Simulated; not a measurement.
## GePd (Pnma): converging λ and the resistivity

One setting at a time: how far do λ and ρ(300 K) of GePd (Pnma) move? The first relaxation steps of the session are not shown, so no cell shown is the starting entry, unless a step says so.

Program: an electronic-structure code. Level of theory: DFT LDA, scalar-relativistic, plane waves, PAW; PAW set soft_1. Results are calculated unless marked as measured.

**What experiment says.**

For PdGe (polycrystalline, solid-state reaction), “Strong Electron-Phonon Coupling Superconductivity Induced by a Low-lying Phonon in IrGe” (2018, arxiv:1803.07238) gives, by low-temperature specific heat fit below 6 K: Sommerfeld coefficient γ (normal-state electronic coefficient, per mol formula unit) 1.45 mJ/(mol K²).

## 1. The cell after earlier relaxation steps

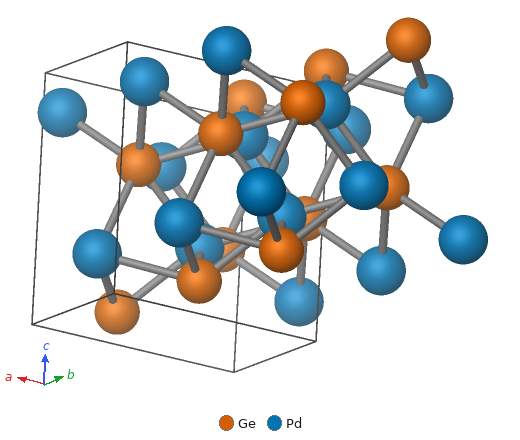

The starting structure, seen from a free direction (germanium orange, palladium blue). 1×3×1 cells are drawn. Some periodic images of atoms are drawn too.

Coordinates:

```cif
data_structure
_symmetry_space_group_name_H-M 'P 1'
_symmetry_Int_Tables_number 1
_cell_length_a 5.7082
_cell_length_b 3.4973
_cell_length_c 6.1786
_cell_angle_alpha 90.000
_cell_angle_beta 90.000
_cell_angle_gamma 90.000
_cell_volume 123.34
loop_
_atom_site_label
_atom_site_type_symbol
_atom_site_fract_x
_atom_site_fract_y
_atom_site_fract_z
_atom_site_occupancy
Ge1 Ge 0.81506 0.75000 0.57839 1
Ge2 Ge 0.18494 0.25000 0.42161 1
Ge3 Ge 0.68494 0.25000 0.07839 1
Ge4 Ge 0.31506 0.75000 0.92161 1
Pd5 Pd 0.99496 0.75000 0.18967 1
Pd6 Pd 0.00504 0.25000 0.81033 1
Pd7 Pd 0.50504 0.25000 0.68967 1
Pd8 Pd 0.49496 0.75000 0.31033 1
```

## 2. Relaxing tightly for phonons

Residual forces and stress shift phonon frequencies, so the cell is relaxed again, with tight thresholds and the mesh and smearing of this input. Earlier relaxation steps are not shown.

The input, input.yaml:

```yaml
crystal:
  lattice:
    - [5.7082241683, 0.0, 0.0]
    - [0.0, 3.4972676302, 0.0]
    - [0.0, 0.0, 6.1786161403]
  atoms:
    - { symbol: Ge, position: [0.8150561279, 0.75, 0.5783931948] }
    - { symbol: Ge, position: [0.1849438721, 0.25, 0.4216068052] }
    - { symbol: Ge, position: [0.6849438721, 0.25, 0.0783931948] }
    - { symbol: Ge, position: [0.3150561279, 0.75, 0.9216068052] }
    - { symbol: Pd, position: [0.9949632787, 0.75, 0.1896685267] }
    - { symbol: Pd, position: [0.0050367213, 0.25, 0.8103314733] }
    - { symbol: Pd, position: [0.5050367213, 0.25, 0.6896685267] }
    - { symbol: Pd, position: [0.4949632787, 0.75, 0.3103314733] }
kpoints:
  mp_grid: { grid: [6, 8, 5] }
hamiltonian:
  xc: lda
  pseudopotentials: { kind: paw, paw: { folder: soft_1 }, xc_functional: pbe }
scf:
  occupations: { method: methfessel_paxton, width: 0.2 }
output:
  forces: true
  stress: true
  eigenvalues: true
relax:
  adjacent_minimum: "off"
  f_tol: 0.001
  max_steps: 60
  cell: { stress_tol: 0.01 }
```

Started as:

```
$ dft run input.yaml --threads 8 --pin off --max-ram 20480MiB --backend cpu --events-out ev --progress --plain --runs-dir out
```

Numbers of over 12 decimals in the logs are rounded to 6 here.

What it wrote:

```text
[the first part of the log is left out]
  atom   2  Ge    -0.00031996     0.00000000    -0.00025886
  atom   3  Ge    -0.00031996    -0.00000000     0.00025886
  atom   4  Ge     0.00031996     0.00000000    -0.00025886
  atom   5  Pd    -0.00016210     0.00000000     0.00035368
  atom   6  Pd     0.00016210    -0.00000000    -0.00035368
  atom   7  Pd     0.00016210    -0.00000000     0.00035368
  atom   8  Pd    -0.00016210     0.00000000    -0.00035368
  max |Σ_I F_I| component: 2.17e-19 eV/Å
--- Stress (GPa, compression-positive) ---
        0.001085      -0.000000      -0.000000
       -0.000000       0.002951       0.000000
       -0.000000       0.000000       0.003385
  P = ⅓ Tr σ = 0.0025 GPa (0.025 kbar)
--- Band table (eV; the first three rows and the last of 60) ---
  k-point 0: bands = ["-68.6392", "-68.6317", "-68.6312", "-68.6237", "-34.5064", "-34.5011", "-34.4891", "-34.4851", "-34.4221", "-34.4209", "-34.4206", "-34.4118", "-34.3995", "-34.3901", "-34.3866", "-34.3763", "-8.4665", "-8.4621", "-8.4498", "-8.4459", "-8.4269", "-8.4149", "-8.4141", "-8.4134", "-8.4131", "-8.4084", "-8.4020", "-8.4008", "-8.3976", "-8.3911", "-8.3898", "-8.3850", "-8.3833", "-8.3832", "-8.3816 [...]
  k-point 1: bands = ["-68.6389", "-68.6339", "-68.6291", "-68.6241", "-34.5056", "-34.5011", "-34.4888", "-34.4858", "-34.4213", "-34.4211", "-34.4209", "-34.4131", "-34.3986", "-34.3910", "-34.3854", "-34.3771", "-8.4659", "-8.4623", "-8.4492", "-8.4460", "-8.4259", "-8.4163", "-8.4137", "-8.4133", "-8.4110", "-8.4089", "-8.4032", "-8.4021", "-8.3979", "-8.3928", "-8.3887", "-8.3842", "-8.3830", "-8.3828", "-8.3825 [...]
  k-point 2: bands = ["-68.6377", "-68.6360", "-68.6269", "-68.6252", "-34.5037", "-34.5018", "-34.4880", "-34.4870", "-34.4214", "-34.4213", "-34.4191", "-34.4160", "-34.3963", "-34.3933", "-34.3825", "-34.3794", "-8.4645", "-8.4631", "-8.4478", "-8.4466", "-8.4232", "-8.4197", "-8.4123", "-8.4104", "-8.4104", "-8.4080", "-8.4064", "-8.4049", "-8.3976", "-8.3958", "-8.3869", "-8.3850", "-8.3828", "-8.3820", "-8.3812 [...]
  k-point 59: bands = ["-68.6310", "-68.6310", "-68.6310", "-68.6310", "-34.4776", "-34.4776", "-34.4776", "-34.4776", "-34.4407", "-34.4407", "-34.4407", "-34.4407", "-34.3947", "-34.3947", "-34.3947", "-34.3947", "-8.4502", "-8.4502", "-8.4502", "-8.4502", "-8.4212", "-8.4212", "-8.4212", "-8.4212", "-8.4003", "-8.4003", "-8.4003", "-8.4003", "-8.3872", "-8.3872", "-8.3872", "-8.3872", "-8.3795", "-8.3795", "-8.379 [...]
--- Relaxed structure (6 steps of the walk, 6 accepted, 1 SCFs on fresh bases) ---
  F+E_penalty+E_count = -44245.55398195 eV   max|allowed force component| = 3.537e-4 eV/Å   (the final SCF, on the basis selected at the relaxed cell)
  cell:  # Å, volume = 123.5217 Å³
    - [5.689214, 0, 0]
    - [0, 3.529815, 9.360576605040382e-19]
    - [0, 1.6537313071207428e-18, 6.150905]
  atoms:
    - { symbol: Ge, position: [0.814556, 0.750000, 0.580282] }
    - { symbol: Ge, position: [0.185444, 0.250000, 0.419718] }
    - { symbol: Ge, position: [0.685444, 0.250000, 0.080282] }
    - { symbol: Ge, position: [0.314556, 0.750000, 0.919718] }
    - { symbol: Pd, position: [0.994769, 0.750000, 0.189443] }
    - { symbol: Pd, position: [0.00523056, 0.250000, 0.810557] }
    - { symbol: Pd, position: [0.505231, 0.250000, 0.689443] }
    - { symbol: Pd, position: [0.494769, 0.750000, 0.310557] }
```

Wall time 27 s (8 threads of Arm Neoverse V2, shared host); peak memory 0.94 GiB; 3.4 min of CPU time.

Relaxation path:

```
step  energy less that of the first step (eV)  largest force component (eV/Å)  pressure (GPa)  volume (Å³)
   1                                   0.0000                          0.0309            0.16       123.34
   2                                  -0.0010                          0.0128           -0.08       123.55
   3                                  -0.0017                          0.0129            0.03       123.49
   4                                  -0.0017                          0.0044           -0.01       123.54
   5                                  -0.0018                          0.0025           -0.01       123.53
   6                                  -0.0018                          0.0004            0.00       123.52
   7                                  -0.0018                          0.0004            0.00       123.52
```

The log counts 1 steps on a newly chosen plane-wave basis, not all of them marked here; energy and pressure can jump at such steps.

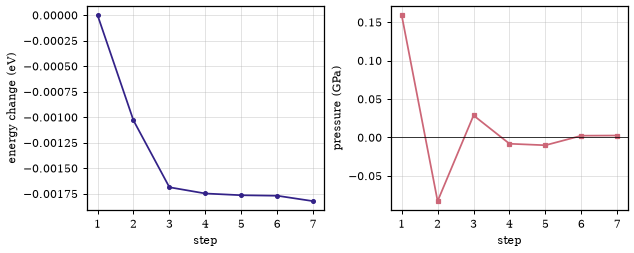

Energy and pressure along the relaxation.

```
conventional cell, symmetrised  before  after  change
                         a (Å)   5.708  5.689  -0.3 %
                         b (Å)   3.497  3.530  +0.9 %
                         c (Å)   6.179  6.151  -0.4 %
              volume (Å³/atom)   15.42  15.44  +0.1 %
```

The atoms that moved most (Å, as changes of fractional coordinates times the final cell):

```
atom      dx     dy      dz  length
 Ge2   0.003  0.000  -0.012   0.012
 Ge1  -0.003  0.000   0.012   0.012
 Ge3   0.003  0.000   0.012   0.012
 Ge4  -0.003  0.000  -0.012   0.012
```

This step gave:

```
pressure          : 0.002474 GPa
volume per atom   : 15.44 Å³/atom
metallic on mesh  : yes
gap on the k-mesh : 0 eV
```

The largest force is now 3.5e-4 eV/Å and the largest stress component 0.0034 GPa, small enough for phonons.

(Part 1 of 7 ends here.)

[Logs are printed without paths, hosts, clocks, repeated set-up lines and the standing remarks that a program may print on its own settings, such as how far it seeks lower states.]

[Hosts, paths, dates, database ids (printed as entryN), source tags and the programs' standing remarks are cut or masked in the printed files.]
